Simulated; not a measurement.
HfN: single-point calculation

System: HfN (slab, 6 atoms in the cell).
Method: DFT, PBEsol, plane waves, PAW, no spin polarisation.

The structure derives from an entry of the Crystallography Open Database. Figures and captions count atoms from 1; the log counts them from 0 in places.

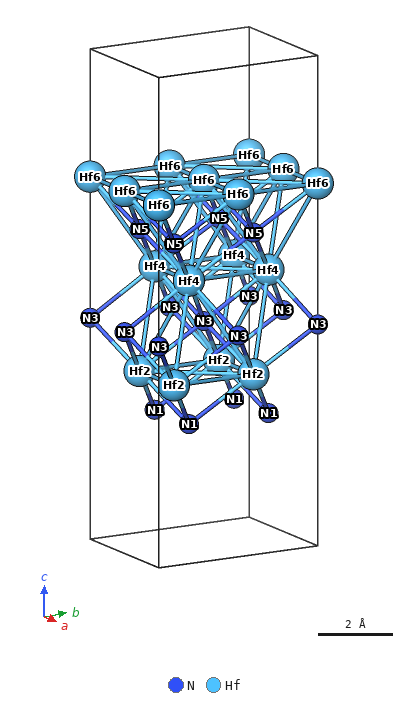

Fig. 1: The structure as given in the input (ball-and-stick view of the 2 × 2 repeat of the cell, with the vacuum cut short, seen slightly off an axis; atoms are numbered from 1 in the order of the input). An atom can appear more than once, as a periodic image.

Summary

```tsv
quantity	value
outcome	converged
electrons treated	93
free energy	−47935.6699 eV
Fermi energy	3.295 eV
gap on the k-point mesh	none (metallic)
largest force (length of the vector)	6.376 eV/Å
hardware	1 thread of AMD EPYC (Zen 5), 16 GiB of memory available, shared host
wall time	4.8 s
peak memory	0.5 GiB
```

Settings chosen away from the usual ones: scf.algorithm set to density_mixing. Spin–orbit coupling is left out, which matters for Hf. The cell holds an odd number of electrons but the run has no spin polarisation, so a band is left half filled.

Input
```yaml
crystal:
  lattice:
    - [3.1830776024, 0.0, 0.0]
    - [-1.5915388012, 2.7566260659, 0.0]
    - [0.0, 0.0, 23.4974299479]
  atoms:
    - { symbol: "N", position: [0.3333333333, 0.6666666667, 0.3617416891] }
    - { symbol: Hf, position: [0.6666666667, 0.3333333333, 0.4170450135] }
    - { symbol: "N", position: [0.0, 0.0, 0.4723483378] }
    - { symbol: Hf, position: [0.3333333333, 0.6666666667, 0.5295609731] }
    - { symbol: "N", position: [0.6666666667, 0.3333333333, 0.5829501444] }
    - { symbol: Hf, position: [0.0, 0.0, 0.637457447] }
basis:
  ecutwfc: 420
kpoints:
  mp_grid: { grid: [9, 9, 1] }
hamiltonian:
  xc: pbesol
scf:
  occupations: { method: gaussian, width: 0.1 }
  algorithm: density_mixing
output:
  forces: true
  eigenvalues: true
efield:
  axis: 3
  dipole_correction: true
  ramp_width: 0.04
```

Run as:
```bash
dft run input.yaml --threads 1 --pin off --max-ram 3072MiB --backend cpu --events-out ev --progress --plain --runs-dir out
```

The program's output
```
Engine: dft, x86_64-unknown-linux-gnu
Pseudopotentials: kind: paw
Pseudopotential: N, paw, valence charge 5, recommended cutoff 420 eV (normal), N.paw
Pseudopotential: Hf, paw, valence charge 26, recommended cutoff 420 eV (normal), Hf.paw
Functional definition: PBEsol
  exchange = pbesol_x
  correlation = pbesol_c
Crystal: 6 atoms, lattice volume = 206.179 Å³
Basis set: ecut = 420 eV, 4051 PW (Γ), exchange–correlation on 48×48×320 points (8 copies of the dense FFT grid, shifted against one another)
Bands: 56, of which v1, the nominal top of the filled ones, is band 47 counted from 1 (46 counted from 0)
Symmetry: 6 space group operations
Space group: P3m1 (ITA 156), of the structure as read, at distance tolerance 5.9e-5 Å
k-points: 12 of 81 (time reversal used)
Non-local potential: N, projectors of the file, l = 0: 2, l = 1: 2, l = 2: 1
Non-local potential: Hf, projectors of the file, l = 0: 3, l = 1: 2, l = 2: 2, l = 3: 3
PAW form: soft (Blöchl's): semilocal exchange-correlation on the pseudo side does not see the compensation charge
PAW frozen core: N, regenerated for the run's functional, and the local potential with it (the file was generated under x = pbe(κ = 0.804, μ = 0.2195149727645171), c = pbe(β = 0.06672455060314922))
PAW frozen core: Hf, regenerated for the run's functional, and the local potential with it (the file was generated under x = pbe(κ = 0.804, μ = 0.2195149727645171), c = pbe(β = 0.06672455060314922))
PAW one-centre angular grid: N, 110 points (default); XC on 64 Gauss nodes
PAW one-centre angular grid: Hf, 590 points (default); XC on 64 Gauss nodes
Initial density: superposition of atomic densities (neutral atoms: chi_scale 0, normalization atom), corrected by the library's trained network
Initial wavefunctions: pseudopotential atomic-orbital guess
Functional: x = pbesol(κ = 0.804, μ = 0.12345679012345678), c = pbesol(β = 0.046)
SCF iter   1: F=—  HF=-47935.842423 eV  |F-HF|=—  |Δ(HF+E_count)|=         —  Δρ=1.20e-2  dr2=5.22e0  ethr=1.77e-3  p=0.134 e·Å  D=1.17e-1 V/Å  ΔV_dip=-2.76 eV  dr2_dipole=2.62e0  V_vac-E_F(+/−)=5.35/8.11 eV  ⟨swp⟩=7.1  Hψ=2834  notcnv=0
efield: sawtooth ramp at fractional position 0.9796 (placed from the atoms, in the widest stretch of the axis that holds none; the zero of the levels goes with the place), width 0.0400; the density the first Hamiltonian is built on has a dipole p = 0.134 e·Å; the dipole correction subtracts the counter field D = 1.17e-1 V/Å, which shifts the + side's vacuum level by -2.76 eV against the − side's; the planar-averaged density in the ramp window peaks in size at 2.2e-5 e/Å³
preconditioner: auto → LDOS  [metal: Δε(μ)=0.079 eV  Ē_g=17.258 eV  σ=0.100 eV  W_gap=0.38  n_scr=46 (ndim 8)  ℏωp=24.1 eV  f_vac=0.595  D(μ)=2.13/eV (n_scr^D=10)  β→1.0]
SCF iter   2: F=—  HF=-47936.262189 eV  |F-HF|=—  |Δ(HF+E_count)|=   4.20e-1  Δρ=3.46e-2  dr2=4.31e1  ethr=1.77e-3  p=0.229 e·Å  D=2.01e-1 V/Å  ΔV_dip=-4.73 eV  dr2_dipole=1.96e1  V_vac-E_F(+/−)=4.05/8.78 eV  ⟨swp⟩=2.8  Hψ=987  notcnv=0  defer=40  recentre
SCF iter   3: F=—  HF=-47935.732324 eV  |F-HF|=—  |Δ(HF+E_count)|=   5.30e-1  Δρ=8.29e-3  dr2=2.76e0  ethr=1.77e-3  p=0.156 e·Å  D=1.37e-1 V/Å  ΔV_dip=-3.21 eV  dr2_dipole=1.35e0  V_vac-E_F(+/−)=5.06/8.27 eV  ⟨swp⟩=2.3  Hψ=958  notcnv=0  defer=28
SCF iter   4: F=—  HF=-47935.672647 eV  |F-HF|=—  |Δ(HF+E_count)|=   5.97e-2  Δρ=2.39e-3  dr2=1.22e-1  ethr=1.77e-3  p=0.177 e·Å  D=1.55e-1 V/Å  ΔV_dip=-3.65 eV  dr2_dipole=5.58e-2  V_vac-E_F(+/−)=4.75/8.40 eV  ⟨swp⟩=1.2  Hψ=770  notcnv=0  defer=28
SCF iter   5: F=—  HF=-47935.669899 eV  |F-HF|=—  |Δ(HF+E_count)|=   2.75e-3  Δρ=7.97e-4  dr2=1.92e-2  ethr=1.32e-4  p=0.183 e·Å  D=1.61e-1 V/Å  ΔV_dip=-3.77 eV  dr2_dipole=8.06e-3  V_vac-E_F(+/−)=4.66/8.43 eV  ⟨swp⟩=1.2  Hψ=656  notcnv=0  defer=33
SCF iter   6: F=—  HF=-47935.669975 eV  |F-HF|=—  |Δ(HF+E_count)|=   7.59e-5  Δρ=1.98e-4  dr2=3.15e-4  ethr=2.07e-5  p=0.183 e·Å  D=1.61e-1 V/Å  ΔV_dip=-3.78 eV  dr2_dipole=8.37e-5  V_vac-E_F(+/−)=4.64/8.42 eV  ⟨swp⟩=1.9  Hψ=737  notcnv=0  defer=33
SCF iter   7: F=—  HF=-47935.670034 eV  |F-HF|=—  |Δ(HF+E_count)|=   5.92e-5  Δρ=1.94e-4  dr2=1.34e-4  ethr=3.39e-7  p=0.183 e·Å  D=1.61e-1 V/Å  ΔV_dip=-3.78 eV  dr2_dipole=1.68e-6  V_vac-E_F(+/−)=4.64/8.42 eV  ⟨swp⟩=3.0  Hψ=1174  notcnv=0  defer=33
SCF iter   8: F=—  HF=-47935.670013 eV  |F-HF|=—  |Δ(HF+E_count)|=   2.11e-5  Δρ=4.92e-5  dr2=5.81e-6  ethr=1.44e-7  p=0.183 e·Å  D=1.61e-1 V/Å  ΔV_dip=-3.78 eV  dr2_dipole=4.21e-8  V_vac-E_F(+/−)=4.64/8.42 eV  ⟨swp⟩=2.4  Hψ=1130  notcnv=0  defer=33
SCF iter   9: F=—  HF=-47935.669912 eV  |F-HF|=—  |Δ(HF+E_count)|=   1.01e-4  Δρ=4.14e-5  dr2=6.18e-5  ethr=6.25e-9  p=0.183 e·Å  D=1.61e-1 V/Å  ΔV_dip=-3.78 eV  dr2_dipole=2.94e-5  V_vac-E_F(+/−)=4.64/8.42 eV  ⟨swp⟩=2.9  Hψ=1474  notcnv=0  defer=33
SCF iter  10: F=—  HF=-47935.669911 eV  |F-HF|=—  |Δ(HF+E_count)|=   6.22e-7  Δρ=1.36e-5  dr2=6.17e-6  ethr=6.25e-9  p=0.183 e·Å  D=1.61e-1 V/Å  ΔV_dip=-3.78 eV  dr2_dipole=3.04e-6  V_vac-E_F(+/−)=4.63/8.42 eV  ⟨swp⟩=2.0  Hψ=750  notcnv=0  defer=33
SCF iter  11: F=—  HF=-47935.669911 eV  |F-HF|=—  |Δ(HF+E_count)|=   3.77e-8  Δρ=6.78e-6  dr2=1.83e-6  ethr=6.25e-9  p=0.183 e·Å  D=1.61e-1 V/Å  ΔV_dip=-3.78 eV  dr2_dipole=7.81e-7  V_vac-E_F(+/−)=4.63/8.42 eV  ⟨swp⟩=1.1  Hψ=637  notcnv=0  defer=33
SCF iter  12: F=—  HF=-47935.669911 eV  |F-HF|=—  |Δ(HF+E_count)|=   7.24e-9  Δρ=2.11e-6  dr2=1.73e-7  ethr=1.97e-9  p=0.183 e·Å  D=1.61e-1 V/Å  ΔV_dip=-3.78 eV  dr2_dipole=6.92e-8  V_vac-E_F(+/−)=4.63/8.42 eV  ⟨swp⟩=1.5  Hψ=673  notcnv=0  defer=33
SCF iter  13: F=-47935.669911 eV  HF=-47935.669911 eV  |F-HF|=4.37e-10  |Δ(HF+E_count)|=   1.48e-8  Δρ=9.15e-7  dr2=8.24e-9  ethr=1.08e-10  p=0.183 e·Å  D=1.61e-1 V/Å  ΔV_dip=-3.78 eV  dr2_dipole=1.93e-9  V_vac-E_F(+/−)=4.63/8.42 eV  ⟨swp⟩=14.5  Hψ=3127  notcnv=0
SCF 1 converged in 13 iterations: F = -47935.669911 eV  dr2 = 8.24e-9
  greatest PAW one-centre occupation: 0.998 electrons in one spin orbital (limit 2), on the Hf atom at site 5 (counted from 0), in its partial waves of l = 3
```

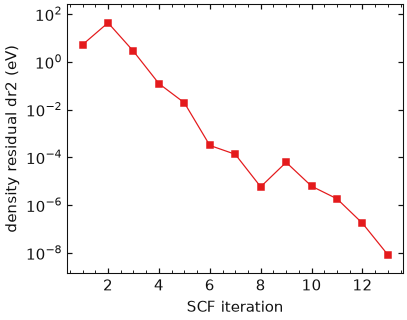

Fig. 2: Convergence of the self-consistent field: density residual dr2 against the SCF iteration. The residual falls unevenly and jumps up by a factor of two or more 2 times on the way down.

```
SCF converged after 13 iterations
Free energy (F): -47935.669911 eV
Harris-Foulkes:  -47935.669911 eV  (|F-HF|=4.37e-10)
Internal energy: -47935.645073 eV  (E = F + TS)
E sigma→0 (E₀):  -47935.657492 eV
Entropy (-TS):   -0.024838 eV (-4.140 meV/atom)
Fermi energy:    3.295190 eV
Dipole field:    D = 0.160884 V/Å  (p = 0.183315 e·Å, saw-weighted, corrected)
Work function:   Φ+ = 4.6346 eV   Φ− = 8.4150 eV
Levels:          The Fermi level and band energies are counted from a zero that moves with the ramp; work functions are not
--- Per-component energies (eV) ---
  E_band       = -1266.676905
  E_kinetic    = 1657.335435
  E_local      = -173859.804291  (includes V_loc(G=0)·N_el)
  E_nonlocal   = -3577.394595
  E_hartree    = 85670.521275
  E_xc         = -1070.967569
  E_vxc        = -1025.220862  (∫ρ·V_xc dr)
  E_paw        = -20787.512519  (= ΣΔE_a)
  E_vpaw       = 4204.162680  (= ΣTr[D̂ρ^β])
  E_aug_tail   = 0.000268  (compensation charges beyond the density's cutoff)
  E_efield     = 0.014746  (sawtooth field / dipole correction)
  E_vefield    = -6.805759  (∫n·V_field dr)
  E_ewald      = 64028.324606
  E_core_change = 3.837571  (= ΣΔE_core)
  E_smearing   = -0.024838  (= −TS)
  E_closure    = 0.000000  (closes the sum)
  Σ components = -47935.669911   (vs F -47935.669911, Δ=0.00e0)
--- Forces (eV/Å), atoms counted from 1 ---
  atom   1  N      0.00000000     0.00000000     4.82254867
  atom   2  Hf    -0.00000000     0.00000000    -6.37608913
  atom   3  N      0.00000000     0.00000000     1.55207227
  atom   4  Hf    -0.00000000    -0.00000000     0.00130769
  atom   5  N     -0.00000000    -0.00000000    -0.00065576
  atom   6  Hf     0.00000000     0.00000000     0.00082294
  max |Σ_I F_I| component: 6.70e-6 eV/Å
--- Band table (eV; the first three rows and the last of 12) ---
  k-point 0: bands = ["-59.0167", "-58.9668", "-57.6587", "-28.2386", "-27.6673", "-27.4922", "-27.4922", "-27.3091", "-27.3091", "-26.4975", "-26.0925", "-26.0925", "-13.2641", "-11.8503", "-8.9851", "-8.9631", "-8.9631", "-8.9486", "-8.9204", "-8.9204", "-8.9037", "-8.8965", "-8.8965", "-8.8817", "-8.8686", "-8.8686", "-8.8495", "-8.8093", "-8.6084", "-7.5987", "-7.5905", "-7.5905", "-7.5481", "-7.5481", "-7.5079", "-7.4436", "-4.3247", "-2.0839", "-2.0839", "-1.7071", "-0.3714", "-0.3714", "1.5295", "2.4961", "3.2199", "3.2199", "3.6249", "4.0525", "4.0525", "4.8295", "5.8226", "5.8226", "6.4905", "6.6130", "6.6130", "7.2256"]
  k-point 1: bands = ["-59.0108", "-58.9629", "-57.6538", "-28.2113", "-27.6910", "-27.5602", "-27.5145", "-27.3842", "-27.3240", "-26.4810", "-26.1817", "-26.1112", "-13.0907", "-11.8354", "-8.9751", "-8.9615", "-8.9577", "-8.9390", "-8.9234", "-8.9195", "-8.9004", "-8.8967", "-8.8956", "-8.8755", "-8.8697", "-8.8613", "-8.8578", "-8.8169", "-8.5868", "-7.5951", "-7.5860", "-7.5858", "-7.5542", "-7.5491", "-7.5165", "-7.4404", "-4.0799", "-2.5063", "-2.0111", "-1.3024", "-0.8989", "-0.4498", "1.7603", "2.0162", "3.0057", "3.1775", "3.3956", "4.0275", "4.2964", "5.2157", "5.6163", "6.1606", "6.6388", "6.6919", "6.7919", "7.4366"]
  k-point 2: bands = ["-58.9957", "-58.9533", "-57.6413", "-28.1482", "-27.8544", "-27.6331", "-27.5702", "-27.5498", "-27.3622", "-26.4439", "-26.3971", "-26.1583", "-12.7017", "-11.8037", "-8.9622", "-8.9447", "-8.9414", "-8.9317", "-8.9181", "-8.9173", "-8.9016", "-8.8932", "-8.8882", "-8.8800", "-8.8794", "-8.8689", "-8.8394", "-8.8344", "-8.4839", "-7.5848", "-7.5742", "-7.5724", "-7.5651", "-7.5531", "-7.5351", "-7.4349", "-3.5414", "-2.8986", "-1.9094", "-1.8104", "-1.0707", "-0.6047", "1.4068", "2.0800", "2.3226", "3.1025", "3.1499", "4.2324", "5.1228", "5.1375", "5.9017", "6.4286", "6.9841", "7.5010", "7.7001", "7.8114"]
  k-point 11: bands = ["-58.9573", "-58.9322", "-57.6111", "-28.0838", "-28.0782", "-27.9110", "-27.7526", "-27.6977", "-27.5955", "-26.5996", "-26.5782", "-26.3466", "-12.1817", "-11.5100", "-8.9507", "-8.9371", "-8.9291", "-8.9217", "-8.9093", "-8.9029", "-8.9005", "-8.8915", "-8.8815", "-8.8799", "-8.8758", "-8.8473", "-8.8340", "-8.8113", "-8.1080", "-7.5889", "-7.5787", "-7.5724", "-7.5586", "-7.5352", "-7.5146", "-7.3373", "-3.3699", "-2.9925", "-2.4919", "-1.8963", "-1.6763", "-1.3442", "1.2963", "2.6825", "2.7015", "3.0121", "3.4202", "4.8819", "5.5132", "5.7157", "6.7098", "7.0738", "8.3138", "8.4765", "8.6021", "9.4166"]
```

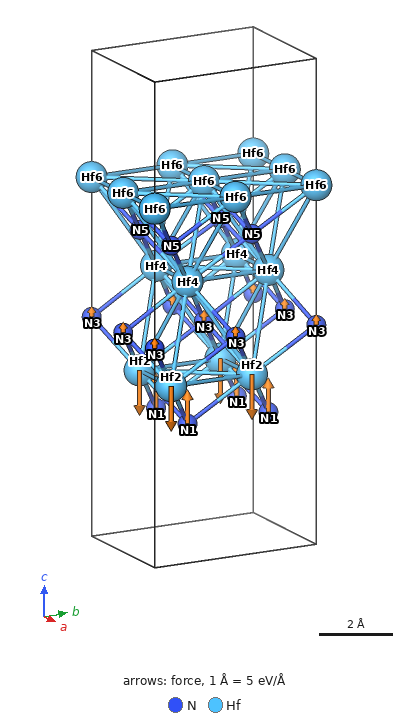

Fig. 3: Forces on the atoms as orange arrows (ball-and-stick view of the 2 × 2 repeat of the cell, with the vacuum cut short, seen slightly off an axis; atoms are numbered from 1 in the order of the input); the smallest are left out. The largest act on Hf2 (6.38 eV/Å); N1 (4.82 eV/Å). The geometry is not a stationary point of this energy.

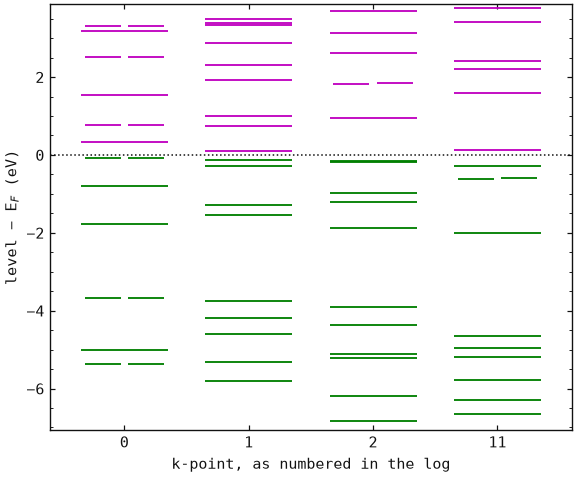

Fig. 4: Kohn–Sham levels near the Fermi level (dotted) at the few k-points that the log prints; levels within 0.02 eV of each other stand side by side. The system is metallic on the full mesh.
